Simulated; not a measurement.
# Reflectivity of Yb

Yb in the cubic space group Fm3̄m, with a = 5.486 Å. The run used PBE and spin–orbit coupling, from independent transitions between the bands, on a mesh of 13 × 13 × 13 k-points. The carriers enter as a Drude term with a damping of 0.10 eV, which is set by hand.

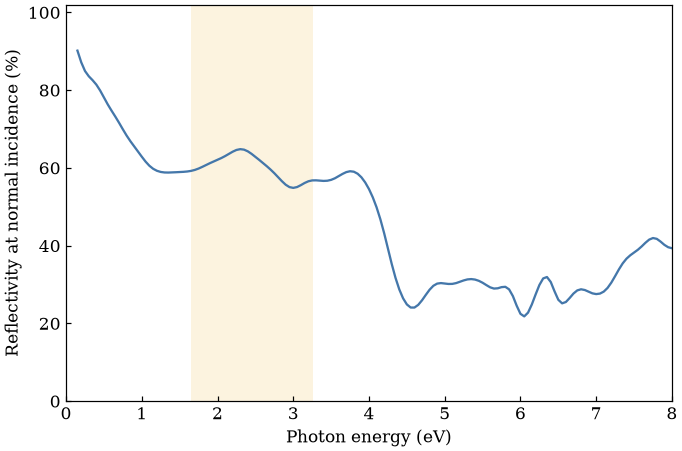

At 0.5 eV the metal reflects 78 % of the light. Within the visible range (shaded) the value runs between 55 and 65 %. Reflectivity falls under one half at 4.1 eV. The carriers alone would have a plasma energy of 3.1 eV; transitions between bands shape the curve as well.

Local fields are left out.

Unless a measurement is named, the values are calculated.

Measured cost: 2.5 min on 2 threads of Arm Neoverse V2, shared host (SCF and optical response, PBE, spin-orbit, Yb, 1 atom, k-mesh 9×9×9, cutoff 420 eV, dense mesh 13×13×13).
